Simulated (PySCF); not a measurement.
# SnC⁺ (quartet) at other levels of theory

Aim: see what other levels and later steps give for SnC⁺ (quartet).

Computed with PySCF 2.14.0. Level: method and basis as typed in the scripts.

3 further runs of the same task are left out: 2 for a known fault of the program, 1 that didn't finish.

## 1. The starting structure

SnC⁺ (quartet): 2 atoms, charge 1, spin multiplicity 4.

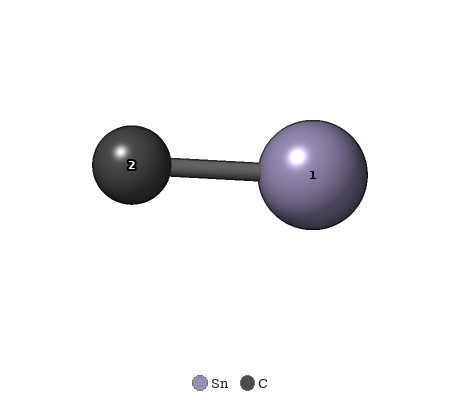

Start geometry, drawn with tin purple, carbon dark grey; atoms are numbered from 1 in the order of the file.

## 2. The run that the others are compared with

input.py

```python
from pyscf import gto, scf, mp

mol = gto.M(
    atom='Sn 0 0 0; C 0 0 1.944',
    basis='x2c-svpall',
    charge=1,
    spin=3,
    verbose=4,
)
mf = scf.UHF(mol)
mf = mf.sfx2c1e()
mf.kernel()
mp.MP2(mf, frozen=19).kernel()
mf.dip_moment()
print('orbital energies (hartree):', [e[max(0, n-3):n+3].round(4) for e, n in zip(mf.mo_energy, mol.nelec)])
```

Launch:

```
OMP_NUM_THREADS=1 python input.py
```

Output:

```text
PySCF version 2.14.0

[INPUT] verbose = 4
[INPUT] num. atoms = 2
[INPUT] num. electrons = 55
[INPUT] charge = 1
[INPUT] spin (= nelec alpha-beta = 2S) = 3
[INPUT] symmetry False subgroup None
[INPUT] Mole.unit = angstrom
[INPUT] Symbol           X                Y                Z      unit          X                Y                Z       unit  Magmom
[INPUT]  1 Sn     0.000000000000   0.000000000000   0.000000000000 AA    0.000000000000   0.000000000000   0.000000000000 Bohr   0.0
[INPUT]  2 C      0.000000000000   0.000000000000   1.944000000000 AA    0.000000000000   0.000000000000   3.673627586154 Bohr   0.0

nuclear repulsion = 81.6631498333333
number of shells = 6
number of NR pGTOs = 129
number of NR cGTOs = 50
basis = x2c-svpall
ecp = {}

******** <class 'pyscf.x2c.sfx2c1e.sfX2C1eUHF'> ********
method = sfX2C1eUHF
initial guess = minao
damping factor = 0
level_shift factor = 0
DIIS = <class 'pyscf.scf.diis.CDIIS'>
diis_start_cycle = 1
diis_space = 8
diis_damp = 0
SCF conv_tol = 1e-09
SCF conv_tol_grad = None
SCF max_cycles = 50
direct_scf = True
direct_scf_tol = 1e-13
number electrons alpha = 29  beta = 26

******** <class 'pyscf.x2c.sfx2c1e.SpinFreeX2CHelper'> ********
approx = 1e
xuncontract = 1
Set gradient conv threshold to 3.16228e-05
init E= -6210.65931476162
[... the frontier-level lines of each cycle are left out ...]

cycle= 1 E= -6210.53923714051  delta_E= 0.12  |g|= 0.292  |ddm|= 1.27
cycle= 2 E= -6210.61935602598  delta_E= -0.0801  |g|= 0.175  |ddm|= 0.722
cycle= 3 E= -6210.64783017065  delta_E= -0.0285  |g|= 0.0586  |ddm|= 0.321
cycle= 4 E= -6210.658927364  delta_E= -0.0111  |g|= 0.0424  |ddm|= 0.179
cycle= 5 E= -6210.66681999087  delta_E= -0.00789  |g|= 0.0294  |ddm|= 0.174
cycle= 6 E= -6210.67188608656  delta_E= -0.00507  |g|= 0.0119  |ddm|= 0.207
cycle= 7 E= -6210.67244850692  delta_E= -0.000562  |g|= 0.00287  |ddm|= 0.0682
cycle= 8 E= -6210.67247582961  delta_E= -2.73e-05  |g|= 0.00118  |ddm|= 0.0237
cycle= 9 E= -6210.67247957113  delta_E= -3.74e-06  |g|= 0.000316  |ddm|= 0.00652
cycle= 10 E= -6210.67247980783  delta_E= -2.37e-07  |g|= 0.000113  |ddm|= 0.00135
cycle= 11 E= -6210.6724798416  delta_E= -3.38e-08  |g|= 3.91e-05  |ddm|= 0.000464
cycle= 12 E= -6210.67247984691  delta_E= -5.31e-09  |g|= 1.05e-05  |ddm|= 0.000233
cycle= 13 E= -6210.67247984725  delta_E= -3.37e-10  |g|= 2.33e-06  |ddm|= 6.17e-05
Extra cycle  E= -6210.67247984726  delta_E= -1.18e-11  |g|= 1.31e-06  |ddm|= 5.87e-06
converged SCF energy = -6210.67247984726  <S^2> = 3.7546239  2S+1 = 4.0023113

******** <class 'pyscf.mp.ump2.UMP2'> ********
nocc = (np.int64(10), np.int64(7)), nmo = (31, 31)
frozen orbitals 19
E(UMP2) = -6210.78873323668  E_corr = -0.116253389424358
E(SCS-UMP2) = -6210.7818213438  E_corr = -0.109341496540222
E_corr(same-spin) = -0.0348029662719308
E_corr(oppo-spin) = -0.0814504231524267
Dipole moment(X, Y, Z, Debye): -0.00000,  0.00000,  0.56820
orbital energies (hartree): [array([-0.6649, -0.6649, -0.6156, -0.2075, -0.2075, -0.0641]), array([-1.5993, -0.9212, -0.6406, -0.2401, -0.2401, -0.1491])]
```

Run time: 2.6 s. Hardware: 1 thread of Arm Neoverse N1, shared host; peak memory 0.13 GiB.

In short: E(SCF) = -6210.672480 Eh, 13 cycles, E(MP2) − E(SCF) = -0.11625 Eh, ⟨S²⟩ = 3.755.

The bond length is a typed value, not an optimised one. The dipole of an ion depends on the origin. The quartet is typed in the script; nothing here shows that it is the ground state.

## 3. Polarisability

Edit 1 changes step after the SCF: mp2 → polarizability.

input.py, as its differences from that of step 2:

```diff
@@ -1,2 +1,3 @@
-from pyscf import gto, scf, mp
+from pyscf import gto, scf
+from pyscf.prop.polarizability import uhf as pol
 
@@ -12,3 +13,4 @@
 mf.kernel()
-mp.MP2(mf, frozen=19).kernel()
+print('polarizability (a.u.)')
+print(pol.Polarizability(mf).polarizability().round(4))
 mf.dip_moment()
```

Launch:

```
OMP_NUM_THREADS=1 python input.py
```

Output:

```text
PySCF version 2.14.0

[INPUT] verbose = 4
[INPUT] num. atoms = 2
[INPUT] num. electrons = 55
[INPUT] charge = 1
[INPUT] spin (= nelec alpha-beta = 2S) = 3
[INPUT] symmetry False subgroup None
[INPUT] Mole.unit = angstrom
[INPUT] Symbol           X                Y                Z      unit          X                Y                Z       unit  Magmom
[INPUT]  1 Sn     0.000000000000   0.000000000000   0.000000000000 AA    0.000000000000   0.000000000000   0.000000000000 Bohr   0.0
[INPUT]  2 C      0.000000000000   0.000000000000   1.944000000000 AA    0.000000000000   0.000000000000   3.673627586154 Bohr   0.0

nuclear repulsion = 81.6631498333333
number of shells = 6
number of NR pGTOs = 129
number of NR cGTOs = 50
basis = x2c-svpall
ecp = {}

******** <class 'pyscf.x2c.sfx2c1e.sfX2C1eUHF'> ********
method = sfX2C1eUHF
initial guess = minao
damping factor = 0
level_shift factor = 0
DIIS = <class 'pyscf.scf.diis.CDIIS'>
diis_start_cycle = 1
diis_space = 8
diis_damp = 0
SCF conv_tol = 1e-09
SCF conv_tol_grad = None
SCF max_cycles = 50
direct_scf = True
direct_scf_tol = 1e-13
number electrons alpha = 29  beta = 26

******** <class 'pyscf.x2c.sfx2c1e.SpinFreeX2CHelper'> ********
approx = 1e
xuncontract = 1
Set gradient conv threshold to 3.16228e-05
init E= -6210.65931476162
[... the frontier-level lines of each cycle are left out ...]

cycle= 1 E= -6210.53923714051  delta_E= 0.12  |g|= 0.292  |ddm|= 1.27
cycle= 2 E= -6210.61935602598  delta_E= -0.0801  |g|= 0.175  |ddm|= 0.722
cycle= 3 E= -6210.64783017065  delta_E= -0.0285  |g|= 0.0586  |ddm|= 0.321
cycle= 4 E= -6210.658927364  delta_E= -0.0111  |g|= 0.0424  |ddm|= 0.179
cycle= 5 E= -6210.66681999087  delta_E= -0.00789  |g|= 0.0294  |ddm|= 0.174
cycle= 6 E= -6210.67188608656  delta_E= -0.00507  |g|= 0.0119  |ddm|= 0.207
cycle= 7 E= -6210.67244850692  delta_E= -0.000562  |g|= 0.00287  |ddm|= 0.0682
cycle= 8 E= -6210.67247582961  delta_E= -2.73e-05  |g|= 0.00118  |ddm|= 0.0237
cycle= 9 E= -6210.67247957113  delta_E= -3.74e-06  |g|= 0.000316  |ddm|= 0.00652
cycle= 10 E= -6210.67247980783  delta_E= -2.37e-07  |g|= 0.000113  |ddm|= 0.00135
cycle= 11 E= -6210.6724798416  delta_E= -3.38e-08  |g|= 3.91e-05  |ddm|= 0.000464
cycle= 12 E= -6210.67247984691  delta_E= -5.31e-09  |g|= 1.05e-05  |ddm|= 0.000233
cycle= 13 E= -6210.67247984725  delta_E= -3.37e-10  |g|= 2.33e-06  |ddm|= 6.17e-05
Extra cycle  E= -6210.67247984726  delta_E= -1.18e-11  |g|= 1.31e-06  |ddm|= 5.87e-06
converged SCF energy = -6210.67247984726  <S^2> = 3.7546239  2S+1 = 4.0023113
polarizability (a.u.)
Isotropic polarizability 33.2698975055
Polarizability anisotropy 14.9247009786
[[28.295   0.      0.    ]
 [ 0.     28.295  -0.    ]
 [ 0.     -0.     43.2197]]
Dipole moment(X, Y, Z, Debye): -0.00000,  0.00000,  0.56820
orbital energies (hartree): [array([-0.6649, -0.6649, -0.6156, -0.2075, -0.2075, -0.0641]), array([-1.5993, -0.9212, -0.6406, -0.2401, -0.2401, -0.1491])]
```

Wall time 2.6 s (1 thread of Arm Neoverse N1, shared host).

Result: E(SCF) = -6210.672480 Eh (no change), 13 cycles, ⟨S²⟩ = 3.755, α(xx, yy, zz) = 28.3, 28.3, 43.2 bohr³.

## 4. O3lyp (UKS)

Edit 2 changes functional: none (Hartree–Fock) → o3lyp; SCF type: UHF → UKS; step after the SCF: mp2 → analyze.

input.py

```python
from pyscf import gto, dft

mol = gto.M(
    atom='Sn 0 0 0; C 0 0 1.944',
    basis='x2c-svpall',
    charge=1,
    spin=3,
    verbose=4,
)
mf = dft.UKS(mol, xc='o3lyp')
mf = mf.sfx2c1e()
mf.kernel()
mf.analyze()
print('orbital energies (hartree):', [e[max(0, n-3):n+3].round(4) for e, n in zip(mf.mo_energy, mol.nelec)])
```

Launch:

```
OMP_NUM_THREADS=1 python input.py
```

Output:

```text
PySCF version 2.14.0

[INPUT] verbose = 4
[INPUT] num. atoms = 2
[INPUT] num. electrons = 55
[INPUT] charge = 1
[INPUT] spin (= nelec alpha-beta = 2S) = 3
[INPUT] symmetry False subgroup None
[INPUT] Mole.unit = angstrom
[INPUT] Symbol           X                Y                Z      unit          X                Y                Z       unit  Magmom
[INPUT]  1 Sn     0.000000000000   0.000000000000   0.000000000000 AA    0.000000000000   0.000000000000   0.000000000000 Bohr   0.0
[INPUT]  2 C      0.000000000000   0.000000000000   1.944000000000 AA    0.000000000000   0.000000000000   3.673627586154 Bohr   0.0

nuclear repulsion = 81.6631498333333
number of shells = 6
number of NR pGTOs = 129
number of NR cGTOs = 50
basis = x2c-svpall
ecp = {}

******** <class 'pyscf.x2c.sfx2c1e.sfX2C1eUKS'> ********
method = sfX2C1eUKS
initial guess = minao
damping factor = 0
level_shift factor = 0
DIIS = <class 'pyscf.scf.diis.CDIIS'>
diis_start_cycle = 1
diis_space = 8
diis_damp = 0
SCF conv_tol = 1e-09
SCF conv_tol_grad = None
SCF max_cycles = 50
direct_scf = True
direct_scf_tol = 1e-13
number electrons alpha = 29  beta = 26
XC library pyscf.dft.libxc version 7.0.0
    S. Lehtola, C. Steigemann, M. J.T. Oliveira, and M. A.L. Marques.,  SoftwareX 7, 1–5 (2018)
XC functionals = o3lyp
    W.-M. Hoe, A. J. Cohen, and N. C. Handy.,  Chem. Phys. Lett. 341, 319–328 (2001)
    A. J. Cohen and N. C. Handy.,  Mol. Phys. 99, 607 (2001)
radial grids:
    Treutler-Ahlrichs [JCP 102, 346 (1995); DOI:10.1063/1.469408] (M4) radial grids

becke partition: Becke, JCP 88, 2547 (1988); DOI:10.1063/1.454033
pruning grids: <function nwchem_prune>
grids dens level: 3
symmetrized grids: False
atomic radii adjust function: <function treutler_atomic_radii_adjust>
small_rho_cutoff = 0

******** <class 'pyscf.x2c.sfx2c1e.SpinFreeX2CHelper'> ********
approx = 1e
xuncontract = 1
Set gradient conv threshold to 3.16228e-05
tot grids = 36080
init E= -6215.25518649628
[... the frontier-level lines of each cycle are left out ...]

cycle= 1 E= -6214.99354923116  delta_E= 0.262  |g|= 0.139  |ddm|= 1.37
cycle= 2 E= -6215.00025957241  delta_E= -0.00671  |g|= 0.157  |ddm|= 0.658
cycle= 3 E= -6215.01352828309  delta_E= -0.0133  |g|= 0.0858  |ddm|= 0.337
cycle= 4 E= -6215.02019350714  delta_E= -0.00667  |g|= 0.0141  |ddm|= 0.162
cycle= 5 E= -6215.02052760556  delta_E= -0.000334  |g|= 0.00398  |ddm|= 0.0472
cycle= 6 E= -6215.02055939405  delta_E= -3.18e-05  |g|= 0.00103  |ddm|= 0.0189
cycle= 7 E= -6215.02056115726  delta_E= -1.76e-06  |g|= 0.000151  |ddm|= 0.00402
cycle= 8 E= -6215.02056117548  delta_E= -1.82e-08  |g|= 1.35e-05  |ddm|= 0.000422
cycle= 9 E= -6215.02056117564  delta_E= -1.56e-10  |g|= 6.51e-06  |ddm|= 4.6e-05
Extra cycle  E= -6215.02056117553  delta_E= 1.08e-10  |g|= 1.25e-05  |ddm|= 2.87e-05
converged SCF energy = -6215.02056117553  <S^2> = 3.7531258  2S+1 = 4.0015626
**** SCF Summaries ****
Total Energy =                       -6215.020561175530929
Nuclear Repulsion Energy =              81.663149833333335
One-electron Energy =                -8688.646450095984619
Two-electron Energy =                 2391.962739087120099
Two-electron Coulomb Energy =         2565.253196554813258
DFT Exchange-Correlation Energy =     -173.290457467693130
**** MO energy ****
                             alpha | beta                alpha | beta
MO #1   energy= -1066.0233378188   | -1066.02262867048  occ= 1 | 1
MO #2   energy= -161.742621948099  | -161.74215826163   occ= 1 | 1
MO #3   energy= -145.371198246895  | -145.370532240444  occ= 1 | 1
MO #4   energy= -145.371198246857  | -145.370532240406  occ= 1 | 1
MO #5   energy= -145.370210548061  | -145.36927654043   occ= 1 | 1
MO #6   energy= -31.6659016303162  | -31.6651464579438  occ= 1 | 1
MO #7   energy= -26.2807046464412  | -26.2798765942978  occ= 1 | 1
MO #8   energy= -26.2807046464331  | -26.2798765942895  occ= 1 | 1
MO #9   energy= -26.2774378380735  | -26.2763286858439  occ= 1 | 1
MO #10  energy= -17.9465633636679  | -17.9459056913619  occ= 1 | 1
MO #11  energy= -17.9465628460174  | -17.9459051724702  occ= 1 | 1
MO #12  energy= -17.9442229728632  | -17.9433269905608  occ= 1 | 1
MO #13  energy= -17.9442229728568  | -17.9433269905543  occ= 1 | 1
MO #14  energy= -17.9434378290276  | -17.9425696409481  occ= 1 | 1
MO #15  energy= -10.3895302065061  | -10.3631742583981  occ= 1 | 1
MO #16  energy= -5.35108358133115  | -5.34915791994524  occ= 1 | 1
MO #17  energy= -3.70831989961808  | -3.70673765408935  occ= 1 | 1
MO #18  energy= -3.70831989961306  | -3.70673765408447  occ= 1 | 1
MO #19  energy= -3.70221055898813  | -3.69985294318959  occ= 1 | 1
MO #20  energy= -1.31295324386157  | -1.30666767132251  occ= 1 | 1
MO #21  energy= -1.30829132218469  | -1.30552213376464  occ= 1 | 1
MO #22  energy= -1.30829085599318  | -1.30552179137479  occ= 1 | 1
MO #23  energy= -1.30461080615598  | -1.30046167395666  occ= 1 | 1
MO #24  energy= -1.30461080615117  | -1.3004616739518   occ= 1 | 1
MO #25  energy= -0.878256855937313 | -0.784067731412069 occ= 1 | 1
MO #26  energy= -0.641086466216356 | -0.566683567752509 occ= 1 | 1
MO #27  energy= -0.505281528018069 | -0.390119020856298 occ= 1 | 0
MO #28  energy= -0.505281528012279 | -0.390119020843425 occ= 1 | 0
MO #29  energy= -0.494626526378847 | -0.365908912344576 occ= 1 | 0
MO #30  energy= -0.326266615070231 | -0.262420717650882 occ= 0 | 0
MO #31  energy= -0.326266615062462 | -0.262420717638641 occ= 0 | 0
MO #32  energy= -0.182598131728587 | -0.156189443535135 occ= 0 | 0
MO #33  energy= -0.092561706265355 | -0.0874145183811765 occ= 0 | 0
MO #34  energy= 0.0344158959592243 | 0.0551712604001318 occ= 0 | 0
MO #35  energy= 0.0344162928024481 | 0.0551716423014805 occ= 0 | 0
MO #36  energy= 0.0661487610208747 | 0.0755417291554473 occ= 0 | 0
MO #37  energy= 0.0661487610413995 | 0.0755417291744762 occ= 0 | 0
MO #38  energy= 0.0972796794019002 | 0.122456891947235  occ= 0 | 0
MO #39  energy= 0.09826923925735   | 0.133439825148943  occ= 0 | 0
MO #40  energy= 0.0982692392630772 | 0.133439825155423  occ= 0 | 0
MO #41  energy= 0.199288160166851  | 0.240085863829162  occ= 0 | 0
MO #42  energy= 0.301271282560512  | 0.356036632585558  occ= 0 | 0
MO #43  energy= 0.301271282587758  | 0.356036632605207  occ= 0 | 0
MO #44  energy= 0.344285975585506  | 0.396985106250044  occ= 0 | 0
MO #45  energy= 0.369526315747792  | 0.427221542002071  occ= 0 | 0
MO #46  energy= 1.35271453382443   | 1.4832584820439    occ= 0 | 0
MO #47  energy= 1.35271869522055   | 1.48325906827241   occ= 0 | 0
MO #48  energy= 1.42482177929819   | 1.54719623948035   occ= 0 | 0
MO #49  energy= 1.42482177931096   | 1.5471962394948    occ= 0 | 0
MO #50  energy= 1.67551327703679   | 1.78640048520194   occ= 0 | 0

To work with the spin densities directly, `use mulliken_meta_spin()` only printing them here.

 ** Mulliken spin pop alpha/beta on meta-lowdin orthogonal AOs **
 ** Mulliken Spin Density (per AO)  **
spin_pop of  0 Sn 1s        0.00000
spin_pop of  0 Sn 2s        0.00000
spin_pop of  0 Sn 3s       -0.00000
spin_pop of  0 Sn 4s        0.00000
spin_pop of  0 Sn 5s        0.03897
spin_pop of  0 Sn 6s        0.00186
spin_pop of  0 Sn 2px       0.00000
spin_pop of  0 Sn 2py       0.00000
spin_pop of  0 Sn 2pz       0.00000
spin_pop of  0 Sn 3px       0.00000
spin_pop of  0 Sn 3py       0.00000
spin_pop of  0 Sn 3pz      -0.00000
spin_pop of  0 Sn 4px       0.00001
spin_pop of  0 Sn 4py       0.00001
spin_pop of  0 Sn 4pz       0.00002
spin_pop of  0 Sn 5px       0.22826
spin_pop of  0 Sn 5py       0.22826
spin_pop of  0 Sn 5pz       0.11465
spin_pop of  0 Sn 6px       0.00674
spin_pop of  0 Sn 6py       0.00674
spin_pop of  0 Sn 6pz       0.01389
spin_pop of  0 Sn 3dxy     -0.00000
spin_pop of  0 Sn 3dyz      0.00000
spin_pop of  0 Sn 3dz^2     0.00000
spin_pop of  0 Sn 3dxz      0.00000
spin_pop of  0 Sn 3dx2-y2   -0.00000
spin_pop of  0 Sn 4dxy     -0.00002
spin_pop of  0 Sn 4dyz      0.00017
spin_pop of  0 Sn 4dz^2     0.00033
spin_pop of  0 Sn 4dxz      0.00017
spin_pop of  0 Sn 4dx2-y2   -0.00002
spin_pop of  0 Sn 5dxy      0.00002
spin_pop of  0 Sn 5dyz      0.00539
spin_pop of  0 Sn 5dz^2    -0.00038
spin_pop of  0 Sn 5dxz      0.00539
spin_pop of  0 Sn 5dx2-y2    0.00002
spin_pop of  1 C 1s       -0.00002
spin_pop of  1 C 2s        0.14328
spin_pop of  1 C 3s        0.00002
spin_pop of  1 C 2px       0.75845
spin_pop of  1 C 2py       0.75845
spin_pop of  1 C 2pz       0.68593
spin_pop of  1 C 3px       0.00007
spin_pop of  1 C 3py       0.00007
spin_pop of  1 C 3pz       0.00048
spin_pop of  1 C 3dxy      0.00000
spin_pop of  1 C 3dyz      0.00090
spin_pop of  1 C 3dz^2     0.00097
spin_pop of  1 C 3dxz      0.00090
spin_pop of  1 C 3dx2-y2    0.00000
 ** Mulliken Spin Density (per atom)  **
spin density of  0 Sn =      0.65048
spin density of  1 C =      2.34952
 ** Mulliken pop alpha/beta on meta-lowdin orthogonal AOs **
 ** Mulliken pop       alpha | beta **
pop of  0 Sn 1s        1.00000 | 1.00000
pop of  0 Sn 2s        1.00000 | 1.00000
pop of  0 Sn 3s        1.00000 | 1.00000
pop of  0 Sn 4s        1.00000 | 1.00000
pop of  0 Sn 5s        0.91847 | 0.87950
pop of  0 Sn 6s        0.01112 | 0.00926
pop of  0 Sn 2px       1.00000 | 1.00000
pop of  0 Sn 2py       1.00000 | 1.00000
pop of  0 Sn 2pz       1.00000 | 1.00000
pop of  0 Sn 3px       1.00000 | 1.00000
pop of  0 Sn 3py       1.00000 | 1.00000
pop of  0 Sn 3pz       0.99999 | 0.99999
pop of  0 Sn 4px       0.99999 | 0.99998
pop of  0 Sn 4py       0.99999 | 0.99998
pop of  0 Sn 4pz       0.99997 | 0.99995
pop of  0 Sn 5px       0.22829 | 0.00003
pop of  0 Sn 5py       0.22829 | 0.00003
pop of  0 Sn 5pz       0.37928 | 0.26464
pop of  0 Sn 6px       0.00677 | 0.00002
pop of  0 Sn 6py       0.00677 | 0.00002
pop of  0 Sn 6pz       0.01965 | 0.00576
pop of  0 Sn 3dxy      1.00000 | 1.00000
pop of  0 Sn 3dyz      1.00000 | 1.00000
pop of  0 Sn 3dz^2     0.99999 | 0.99999
pop of  0 Sn 3dxz      1.00000 | 1.00000
pop of  0 Sn 3dx2-y2    1.00000 | 1.00000
pop of  0 Sn 4dxy      0.99998 | 1.00000
pop of  0 Sn 4dyz      0.99991 | 0.99974
pop of  0 Sn 4dz^2     0.99930 | 0.99896
pop of  0 Sn 4dxz      0.99991 | 0.99974
pop of  0 Sn 4dx2-y2    0.99998 | 1.00000
pop of  0 Sn 5dxy      0.00002 | 0.00000
pop of  0 Sn 5dyz      0.00540 | 0.00000
pop of  0 Sn 5dz^2     0.00147 | 0.00185
pop of  0 Sn 5dxz      0.00540 | 0.00000
pop of  0 Sn 5dx2-y2    0.00002 | 0.00000
pop of  1 C 1s        0.99995 | 0.99997
pop of  1 C 2s        0.87064 | 0.72736
pop of  1 C 3s        0.00228 | 0.00226
pop of  1 C 2px       0.75865 | 0.00020
pop of  1 C 2py       0.75865 | 0.00020
pop of  1 C 2pz       0.79483 | 0.10891
pop of  1 C 3px       0.00008 | 0.00000
pop of  1 C 3py       0.00008 | 0.00000
pop of  1 C 3pz       0.00102 | 0.00054
pop of  1 C 3dxy      0.00000 | 0.00000
pop of  1 C 3dyz      0.00093 | 0.00003
pop of  1 C 3dz^2     0.00204 | 0.00107
pop of  1 C 3dxz      0.00093 | 0.00003
pop of  1 C 3dx2-y2    0.00000 | 0.00000
In total            29.00000 | 26.00000
 ** Mulliken atomic charges   ( Nelec_alpha | Nelec_beta ) **
charge of  0Sn =      1.03064  (    24.80992     24.15944 )
charge of  1C =     -0.03064  (     4.19008      1.84056 )
Dipole moment(X, Y, Z, Debye): -0.00000,  0.00000,  0.39773
orbital energies (hartree): [array([-0.5053, -0.5053, -0.4946, -0.3263, -0.3263, -0.1826]), array([-1.3005, -0.7841, -0.5667, -0.3901, -0.3901, -0.3659])]
```

Wall time 5.8 s (1 thread of Arm Neoverse N1, shared host).

Outcome: E(SCF) = -6215.020561 Eh, 9 cycles, ⟨S²⟩ = 3.753.

(Part 1 of 3 ends here.)
